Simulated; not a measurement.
**Single-point calculation of Sr8Ti8O21 (charge −1) (part 1 of 2)**

Sr8Ti8O21 (defect cell, 37 atoms in the cell, total charge −1), computed with DFT PBE, scalar-relativistic, plane waves, PAW, spin-polarised.

The structure derives from a Materials Project entry. Figures and captions count atoms from 1; the log counts them from 0 in places.

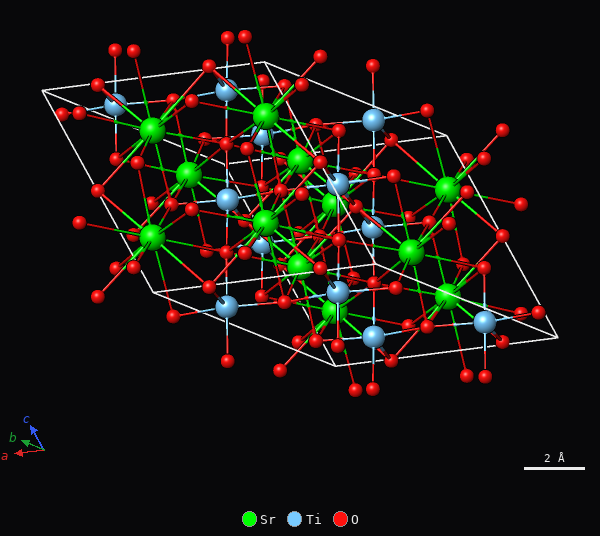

**Figure 1.** The structure as given in the input (ball-and-stick view of the cell of the calculation, seen at an oblique angle; bonded neighbours outside the cell are drawn too). An atom can appear more than once, as a periodic image.

**Input file**
```yaml
crystal:
  lattice:
    - [0.0, 0.0, -7.880074]
    - [7.81546, 0.0, -3.940037]
    - [0.0, -7.950674, -3.940037]
  atoms:
    - { symbol: Sr, position: [0.628848805, -0.0006187192, 0.7496053369], spin: 0.2 }
    - { symbol: Sr, position: [0.1199398581, -0.0005828854, 0.7496237072] }
    - { symbol: Sr, position: [0.6202888618, 0.4996109951, 0.2575147723] }
    - { symbol: Sr, position: [0.1204945644, 0.4995504226, 0.2575011175] }
    - { symbol: Sr, position: [0.8760469623, -0.0002804001, 0.2550611016] }
    - { symbol: Sr, position: [0.3669344101, -0.0002455709, 0.2551174724] }
    - { symbol: Sr, position: [0.8753782833, 0.4996617003, 0.7472056407] }
    - { symbol: Sr, position: [0.3756585682, 0.4995989333, 0.747194613] }
    - { symbol: Ti, position: [0.8746508523, 0.2460766053, 0.5023183422], spin: 0.2 }
    - { symbol: Ti, position: [0.3671225861, 0.2611262244, 0.5024157672], spin: 0.07 }
    - { symbol: Ti, position: [0.87258084, 0.7506438274, 0.0018244133], spin: 0.06 }
    - { symbol: Ti, position: [0.3712589525, 0.7521453413, 0.0029691773] }
    - { symbol: Ti, position: [0.6244309338, 0.2472531845, 0.0016856634] }
    - { symbol: Ti, position: [0.1231694725, 0.2486620401, 0.0028027401], spin: 0.05 }
    - { symbol: Ti, position: [0.6285710594, 0.7383663792, 0.5021317696], spin: 0.07 }
    - { symbol: Ti, position: [0.1209527752, 0.7533761336, 0.5023672819], spin: 0.2 }
    - { symbol: O, position: [0.7410746347, 0.2602391973, 0.7552400222] }
    - { symbol: O, position: [0.2503970955, 0.2438559016, 0.7529826305] }
    - { symbol: O, position: [0.744572505, 0.7562325879, 0.2520143933] }
    - { symbol: O, position: [0.2540044453, 0.7397707087, 0.2497218014] }
    - { symbol: O, position: [-0.0060310784, 0.2598543249, 0.2498939537] }
    - { symbol: O, position: [0.5011001825, 0.2433620076, 0.2520025047] }
    - { symbol: O, position: [0.0014775714, 0.7394275418, 0.755086822] }
    - { symbol: O, position: [0.4942328254, 0.7560908104, 0.7528892748] }
    - { symbol: O, position: [0.6247611335, 0.2380501126, 0.5024659517] }
    - { symbol: O, position: [0.1323392841, 0.2379137415, 0.5025120695] }
    - { symbol: O, position: [0.63697569, 0.7208255423, 0.0024806757] }
    - { symbol: O, position: [0.1373183283, 0.7207364433, 0.0024970154] }
    - { symbol: O, position: [0.857900349, 0.2790858886, 0.0024824658] }
    - { symbol: O, position: [0.3582686777, 0.2789940597, 0.0024398312] }
    - { symbol: O, position: [0.8630066265, 0.761515518, 0.5023319883] }
    - { symbol: O, position: [0.3705184195, 0.7615926344, 0.502350714] }
    - { symbol: O, position: [0.7530110663, -0.0002350495, -0.0079424419] }
    - { symbol: O, position: [0.2423438866, 4.52372e-05, 0.0128992679] }
    - { symbol: O, position: [0.7474451112, 0.5002404031, 0.5024119724] }
    - { symbol: O, position: [0.2479528006, 0.4993455021, 0.5023169002] }
    - { symbol: O, position: [0.9973731875, -0.0002209921, 0.5028404832], spin: 0.2 }
magnetization:
  spin_polarized: true
total_charge: -1
basis:
  ecutwfc: 420
  fft_grid_basis: typed
kpoints:
  mp_grid: { grid: [2, 2, 2] }
hamiltonian:
  xc: pbe
  pseudopotentials: { kind: paw }
scf:
  occupations: { method: gaussian, width: 0.05 }
output:
  forces: true
  stress: false
  eigenvalues: true
  bader: true
  write_density: true
  volumetric_format: npy
  populations: true
```

Launch command:
```bash
dft run input.yaml --threads 4 --pin off --max-ram 10240MiB --backend cpu --events-out ev --progress --plain --runs-dir out
```

**The program's output**
```
Engine: dft, x86_64-unknown-linux-gnu
Pseudopotentials: kind: paw
Pseudopotential: Sr, paw, valence charge 10, recommended cutoff 420 eV (normal), Sr.paw
Pseudopotential: Ti, paw, valence charge 12, recommended cutoff 420 eV (normal), Ti.paw
Pseudopotential: O, paw, valence charge 6, recommended cutoff 420 eV (normal), O.paw
Functional definition: PBE
  parameter kappa = 0.804
  parameter beta = 0.06672455060314922
  exchange = pbe_x(kappa = kappa, mu = beta*pi^2/3)
  correlation = pbe_c(beta = beta)
Crystal: 37 atoms, lattice volume = 489.653 Å³
Basis set: ecut = 420 eV, 9581 PW (Γ), exchange–correlation on 108×120×120 points (8 copies of the dense FFT grid, shifted against one another)
Bands: 190, of which v1, the nominal top of the filled ones, is band 152 counted from 1 (151 counted from 0)
Symmetry: 1 space group operations
Space group: P1 (ITA 1), of the structure as read, at distance tolerance 7.9e-5 Å
Magnetic group: BNS 1.1 (UNI 1), of the structure as read, at distance tolerance 7.9e-5 Å
k-points: 8
Non-local potential: Sr, projectors of the file, l = 0: 3, l = 1: 2, l = 2: 2
Non-local potential: Ti, projectors of the file, l = 0: 3, l = 1: 2, l = 2: 3, l = 3: 1
Non-local potential: O, projectors of the file, l = 0: 2, l = 1: 2, l = 2: 1
PAW form: soft (Blöchl's): semilocal exchange-correlation on the pseudo side does not see the compensation charge
PAW one-centre angular grid: Sr, 110 points (default); XC on 64 Gauss nodes
PAW one-centre angular grid: Ti, 590 points (default); XC on 64 Gauss nodes
PAW one-centre angular grid: O, 110 points (default); XC on 64 Gauss nodes
Initial density: superposition of atomic densities (chi_scale 0.1, normalization cell, long waves kept (reshape's long-wave potential 0.11 eV rms))
Starting moments: Σ|m| = 1.05 μB on 8 of 37 sites
Initial wavefunctions: pseudopotential atomic-orbital guess
Functional: x = pbe(κ = 0.804, μ = 0.2195149727645171), c = pbe(β = 0.06672455060314922)
SCF iter   1: F=—  HF=-60316.281283 eV  |F-HF|=—  |Δ(HF+E_count)|=         —  Δρ=3.03e-2 (↑3.03e-2 ↓2.81e-2)  dr2=1.93e1  dr2_m=7.96e-2  M=0.049 μB ∫|m|=0.145 μB  β_m=0.30  ethr=3.10e-3  ⟨swp⟩=7.3  Hψ=14429  notcnv=0  defer=58
Mixer restart at iter 1: flushing history
preconditioner: auto → Kerker (q_TF=auto, 2.519 Å⁻¹)  [metal: Δε(μ)=0.029 eV  Ē_g=12.588 eV  σ=0.050 eV  W_gap=0.32  n_scr=146 (ndim 8)  ℏωp=25.1 eV  f_vac=0.000  D(μ)=10.68/eV (n_scr^D=70)]
spin=Collinear: Kerker preconditioning applied to the charge; magnetization (m = ρ↑ − ρ↓) channel mixes plain (no charge-response kernel on spin).
SCF iter   2: F=—  HF=-60313.310334 eV  |F-HF|=—  |Δ(HF+E_count)|=    2.97e0  Δρ=1.92e-2 (↑1.92e-2 ↓1.83e-2)  dr2=9.62e0  dr2_m=3.79e-2  M=0.108 μB ∫|m|=0.181 μB  β_m=0.55  ethr=3.10e-3  ⟨swp⟩=2.2  Hψ=3679  notcnv=0  defer=480
SCF iter   3: F=—  HF=-60312.755500 eV  |F-HF|=—  |Δ(HF+E_count)|=   5.55e-1  Δρ=1.35e-2 (↑1.35e-2 ↓1.33e-2)  dr2=6.76e0  dr2_m=2.95e-3  M=0.145 μB ∫|m|=0.179 μB  β_m=0.49  ethr=3.10e-3  ⟨swp⟩=3.2  Hψ=4698  notcnv=0  defer=480
SCF iter   4: F=—  HF=-60312.639098 eV  |F-HF|=—  |Δ(HF+E_count)|=   1.16e-1  Δρ=5.65e-3 (↑5.58e-3 ↓5.65e-3)  dr2=1.14e0  dr2_m=7.13e-4  M=0.071 μB ∫|m|=0.101 μB  β_m=0.63  ethr=2.23e-3  ⟨swp⟩=2.8  Hψ=3686  notcnv=0  defer=456
SCF iter   5: F=—  HF=-60312.726479 eV  |F-HF|=—  |Δ(HF+E_count)|=   8.74e-2  Δρ=2.83e-3 (↑2.83e-3 ↓2.77e-3)  dr2=2.31e-1  dr2_m=3.25e-4  M=0.158 μB ∫|m|=0.169 μB  β_m=0.66  ethr=3.77e-4  ⟨swp⟩=3.0  Hψ=5483  notcnv=0  defer=456
SCF iter   6: F=—  HF=-60312.713703 eV  |F-HF|=—  |Δ(HF+E_count)|=   1.28e-2  Δρ=1.63e-3 (↑1.63e-3 ↓1.47e-3)  dr2=8.02e-2  dr2_m=1.38e-3  M=0.300 μB ∫|m|=0.310 μB  β_m=0.72  ethr=7.62e-5  ⟨swp⟩=2.1  Hψ=4373  notcnv=0  defer=459
SCF iter   7: F=—  HF=-60312.727900 eV  |F-HF|=—  |Δ(HF+E_count)|=   1.42e-2  Δρ=1.95e-3 (↑1.95e-3 ↓1.85e-3)  dr2=9.13e-2  dr2_m=5.16e-3  M=0.594 μB ∫|m|=0.609 μB  β_m=0.63  ethr=2.65e-5  ⟨swp⟩=2.0  Hψ=5567  notcnv=0  defer=459
SCF iter   8: F=—  HF=-60312.741385 eV  |F-HF|=—  |Δ(HF+E_count)|=   1.35e-2  Δρ=2.09e-3 (↑1.71e-3 ↓2.09e-3)  dr2=5.11e-2  dr2_m=1.30e-2  M=1.004 μB ∫|m|=1.030 μB  β_m=0.82  ethr=2.65e-5  ⟨swp⟩=2.0  Hψ=3462  notcnv=0  defer=461
SCF iter   9: F=—  HF=-60312.784216 eV  |F-HF|=—  |Δ(HF+E_count)|=   4.28e-2  Δρ=2.33e-3 (↑2.28e-3 ↓2.33e-3)  dr2=1.37e-1  dr2_m=1.64e-2  M=1.513 μB ∫|m|=1.558 μB  β_m=0.85  ethr=1.69e-5  ⟨swp⟩=2.6  Hψ=4224  notcnv=0  defer=463  recentre
SCF iter  10: F=-60312.571227 eV  HF=-60312.795400 eV  |F-HF|=2.24e-1  |Δ(HF+E_count)|=   1.12e-2  Δρ=3.26e-3 (↑3.26e-3 ↓2.92e-3)  dr2=2.52e-1  dr2_m=6.77e-3  M=1.300 μB ∫|m|=1.352 μB  β_m=0.43  ethr=1.69e-5  ⟨swp⟩=2.4  Hψ=5650  notcnv=0  defer=462
SCF iter  11: F=-60312.803162 eV  HF=-60312.805802 eV  |F-HF|=2.64e-3  |Δ(HF+E_count)|=   1.04e-2  Δρ=1.41e-3 (↑1.09e-3 ↓1.41e-3)  dr2=2.55e-2  dr2_m=4.87e-3  M=1.805 μB ∫|m|=1.880 μB  β_m=0.67  ethr=1.69e-5  ⟨swp⟩=2.8  Hψ=5590  notcnv=0  defer=462
SCF iter  12: F=-60312.815008 eV  HF=-60312.827630 eV  |F-HF|=1.26e-2  |Δ(HF+E_count)|=   2.18e-2  Δρ=1.12e-3 (↑9.63e-4 ↓1.12e-3)  dr2=1.45e-2  dr2_m=3.38e-3  M=2.077 μB ∫|m|=2.215 μB  β_m=0.78  ethr=8.40e-6  ⟨swp⟩=3.4  Hψ=5823  notcnv=0  defer=461
SCF iter  13: F=-60312.823753 eV  HF=-60312.824655 eV  |F-HF|=9.02e-4  |Δ(HF+E_count)|=   2.97e-3  Δρ=3.70e-4 (↑2.68e-4 ↓3.70e-4)  dr2=1.98e-3  dr2_m=1.97e-4  M=2.028 μB ∫|m|=2.149 μB  β_m=0.86  ethr=4.77e-6  ⟨swp⟩=2.4  Hψ=5571  notcnv=0  defer=458
SCF iter  14: F=-60312.823716 eV  HF=-60312.824353 eV  |F-HF|=6.37e-4  |Δ(HF+E_count)|=   3.03e-4  Δρ=2.92e-4 (↑2.77e-4 ↓2.92e-4)  dr2=1.87e-3  dr2_m=2.44e-4  M=2.007 μB ∫|m|=2.117 μB  β_m=0.93  ethr=6.52e-7  ⟨swp⟩=2.6  Hψ=5243  notcnv=0  defer=458
SCF iter  15: F=-60312.824761 eV  HF=-60312.824894 eV  |F-HF|=1.33e-4  |Δ(HF+E_count)|=   5.41e-4  Δρ=1.85e-4 (↑1.58e-4 ↓1.85e-4)  dr2=5.31e-4  dr2_m=8.57e-5  M=2.030 μB ∫|m|=2.143 μB  β_m=0.96  ethr=6.17e-7  ⟨swp⟩=2.4  Hψ=4053  notcnv=0  defer=458
SCF iter  16: F=-60312.824622 eV  HF=-60312.825093 eV  |F-HF|=4.71e-4  |Δ(HF+E_count)|=   1.99e-4  Δρ=1.99e-4 (↑1.99e-4 ↓1.52e-4)  dr2=6.29e-4  dr2_m=5.89e-5  M=2.054 μB ∫|m|=2.175 μB  β_m=0.78  ethr=1.75e-7  ⟨swp⟩=3.2  Hψ=5403  notcnv=0  defer=459
SCF iter  17: F=-60312.825097 eV  HF=-60312.825130 eV  |F-HF|=3.27e-5  |Δ(HF+E_count)|=   3.65e-5  Δρ=6.96e-5 (↑3.63e-5 ↓6.96e-5)  dr2=7.88e-5  dr2_m=7.10e-6  M=2.043 μB ∫|m|=2.160 μB  β_m=0.89  ethr=1.75e-7  ⟨swp⟩=2.4  Hψ=4885  notcnv=0  defer=458
SCF iter  18: F=-60312.825127 eV  HF=-60312.825163 eV  |F-HF|=3.58e-5  |Δ(HF+E_count)|=   3.32e-5  Δρ=4.31e-5 (↑3.78e-5 ↓4.31e-5)  dr2=4.74e-5  dr2_m=1.72e-6  M=2.045 μB ∫|m|=2.162 μB  β_m=0.88  ethr=2.60e-8  ⟨swp⟩=2.4  Hψ=4932  notcnv=0  defer=458
SCF iter  19: F=-60312.825159 eV  HF=-60312.825166 eV  |F-HF|=7.38e-6  |Δ(HF+E_count)|=   3.04e-6  Δρ=2.42e-5 (↑2.00e-5 ↓2.42e-5)  dr2=1.18e-5  dr2_m=5.83e-7  M=2.045 μB ∫|m|=2.162 μB  β_m=0.84  ethr=1.56e-8  ⟨swp⟩=2.4  Hψ=4143  notcnv=0  defer=458
SCF iter  20: F=-60312.825166 eV  HF=-60312.825168 eV  |F-HF|=2.54e-6  |Δ(HF+E_count)|=   2.04e-6  Δρ=1.29e-5 (↑9.01e-6 ↓1.29e-5)  dr2=4.08e-6  dr2_m=1.93e-7  M=2.044 μB ∫|m|=2.162 μB  β_m=0.91  ethr=3.90e-9  ⟨swp⟩=2.8  Hψ=4536  notcnv=0  defer=458
SCF iter  21: F=-60312.825169 eV  HF=-60312.825169 eV  |F-HF|=5.09e-7  |Δ(HF+E_count)|=   1.12e-6  Δρ=8.16e-6 (↑8.16e-6 ↓6.85e-6)  dr2=9.16e-7  dr2_m=6.67e-8  M=2.045 μB ∫|m|=2.162 μB  β_m=0.85  ethr=1.35e-9  ⟨swp⟩=2.9  Hψ=5464  notcnv=0  defer=458
SCF iter  22: F=-60312.825169 eV  HF=-60312.825170 eV  |F-HF|=2.18e-7  |Δ(HF+E_count)|=   2.78e-7  Δρ=4.46e-6 (↑3.93e-6 ↓4.46e-6)  dr2=3.99e-7  dr2_m=2.17e-8  M=2.045 μB ∫|m|=2.163 μB  β_m=0.83  ethr=3.02e-10  ⟨swp⟩=2.8  Hψ=5413  notcnv=0  defer=458
SCF iter  23: F=-60312.825170 eV  HF=-60312.825170 eV  |F-HF|=9.94e-8  |Δ(HF+E_count)|=   1.12e-7  Δρ=2.45e-6 (↑1.82e-6 ↓2.45e-6)  dr2=1.66e-7  dr2_m=6.86e-9  M=2.045 μB ∫|m|=2.163 μB  β_m=0.92  ethr=1.32e-10  ⟨swp⟩=2.8  Hψ=5002  notcnv=0  defer=458
SCF iter  24: F=-60312.825170 eV  HF=-60312.825170 eV  |F-HF|=1.20e-7  |Δ(HF+E_count)|=   4.24e-8  Δρ=2.71e-6 (↑2.71e-6 ↓1.59e-6)  dr2=1.46e-7  dr2_m=4.19e-9  M=2.045 μB ∫|m|=2.163 μB  β_m=0.86  ethr=5.47e-11  ⟨swp⟩=2.8  Hψ=5418  notcnv=0  defer=458
SCF iter  25: F=-60312.825170 eV  HF=-60312.825170 eV  |F-HF|=2.33e-8  |Δ(HF+E_count)|=  8.15e-10  Δρ=1.20e-6 (↑1.20e-6 ↓1.18e-6)  dr2=3.26e-8  dr2_m=5.39e-10  M=2.045 μB ∫|m|=2.163 μB  β_m=0.77  ethr=4.83e-11  ⟨swp⟩=2.2  Hψ=5406  notcnv=0  defer=458
SCF iter  26: F=-60312.825170 eV  HF=-60312.825170 eV  |F-HF|=1.55e-8  |Δ(HF+E_count)|=   1.32e-9  Δρ=8.81e-7 (↑8.81e-7 ↓5.56e-7)  dr2=1.83e-8  dr2_m=3.03e-10  M=2.045 μB ∫|m|=2.163 μB  ethr=1.08e-11  ⟨swp⟩=13.2  Hψ=16451  notcnv=0
SCF 1 converged in 26 iterations: F = -60312.825170 eV  dr2 = 1.83e-8
  greatest PAW one-centre occupation: 0.999 electrons in one spin orbital (limit 2), on the Ti atom at site 8 (counted from 0), in its partial waves of l = 0
```

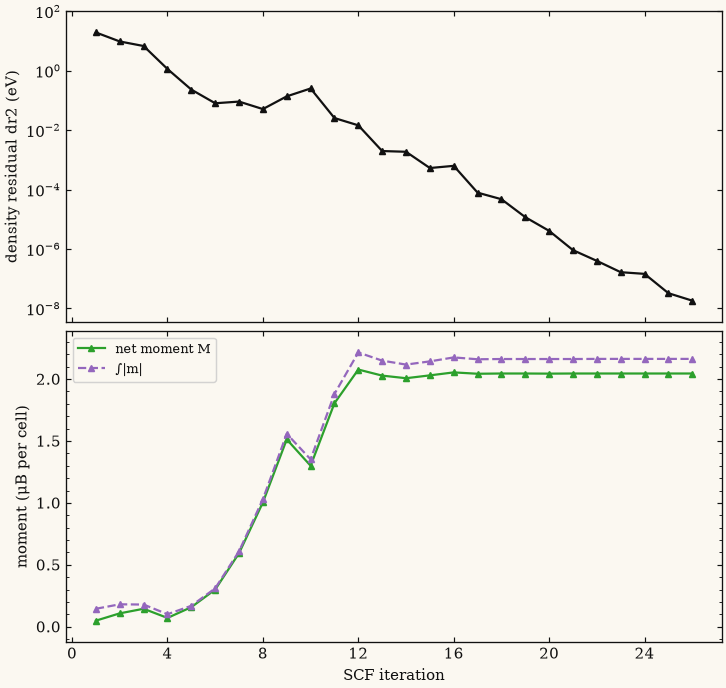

**Figure 2.** Convergence of the self-consistent field: density residual dr2 and magnetic moment against the SCF iteration. The residual comes down, with one marked jump up, by a factor of about 2.5, at step 9. The net moment goes from 0.0 to 2.0 μB per cell.

```
at 1 of the mixer's solves, the last at iteration 9, it left a direction of its history that read negative out of its fit and stepped the other way along it
SCF converged after 26 iterations
Magnetization: 2.0450 μB (152.5225 up, 150.4775 down)
Absolute magnetization: 2.1648 μB (∫|ρ↑−ρ↓|, with the PAW one-centre terms)
Spin contamination: 0.0068 ħ² per cell (⟨S²⟩ above its minimum at these occupations)
Per-site moments (μB) at R_I (Å): [(0.012379183266872078, 1.1164587713443817), (0.012388446080952478, 1.1163367993324103), (0.004685466218386283, 1.0977424672298548), (0.004689553336796138, 1.097880017447684), (0.0122795238278572, 1.117209964787625), (0.012303004667414925, 1.1169961883842103), (0.004519980321181117, 1.0984593802287934), (0.004521429012079988, 1.0984409806940418), (0.09579965033214342, 0.7940352495430779), (0.09531981759511955, 0.7679898609396943), (0.08813778286185919, 0.8037745157519817), (0.09338485988277732, 0.7998621151289758), (0.09143998160674913, 0.7984962939849999), (0.08622740337238033, 0.8021938192023108), (0.09431720115582146, 0.7676894834231568), (0.09680985247627259, 0.794374270020284), (-0.004274428247603657, 0.8093397652464582), (0.008260226989014949, 0.8194698211759177), (0.00820998305508504, 0.820734207430988), (-0.004210854744268333, 0.8102457573574356), (-0.0045612357471023265, 0.8111763737413293), (0.008394184575892421, 0.8210483149890024), (-0.004805879375735355, 0.8100212347252175), (0.008435364962864301, 0.8202739908583884), (0.004658477519103915, 0.8034902206462364), (0.00474072498801954, 0.8042295374341126), (-0.003767618659815811, 0.8182785680594508), (-0.003765396180348425, 0.8185351250626554), (-0.0035864627312950626, 0.8183952085314481), (-0.003585307525592528, 0.8187661627102644), (0.004683064680459623, 0.8034626638214046), (0.0047237900235077915, 0.8041971883036314), (0.007179990076079167, 0.7984962939849999), (0.007263776274630274, 0.7998621151289758), (0.017581709799530044, 0.7676894834231568), (0.017551111727167064, 0.7679898609396943), (-0.0002316428693109738, 0.7940352495430779)]
Free energy (F): -60312.825170 eV
Harris-Foulkes:  -60312.825170 eV  (|F-HF|=1.55e-8)
Internal energy: -60312.816091 eV  (E = F + TS)
E sigma→0 (E₀):  -60312.820630 eV
Entropy (-TS):   -0.009079 eV (-0.245 meV/atom)
Fermi energy:    11.992368 eV
--- Per-component energies (eV) ---
  E_band       = -1857.746873
  E_kinetic    = 7856.875563
  E_local      = -19431.687403  (includes V_loc(G=0)·N_el)
  E_nonlocal   = 2662.041063
  E_hartree    = 6884.947100
  E_xc         = -3749.308225
  E_vxc        = -4293.830928  (∫ρ·V_xc dr)
  E_paw        = -33244.671644  (= ΣΔE_a)
  E_vpaw       = -2421.091557  (= ΣTr[D̂ρ^β])
  E_aug_tail   = 0.052612  (compensation charges beyond the density's cutoff)
  E_ewald      = -21291.065157
  E_smearing   = -0.009079  (= −TS)
  E_closure    = -0.000000  (closes the sum)
  E_deformation_potential = -19.441788  (in the stress; not in F)
  Σ components = -60312.825170   (vs F -60312.825170, Δ=0.00e0)
```

Timing: the run behind this (37 atoms in its input) took 2.5 min of wall time on 4 threads of AMD EPYC 7R13 (Zen 3), with a peak memory of 2.8 GiB. The host was shared, so the time is rough. The program was a development build.
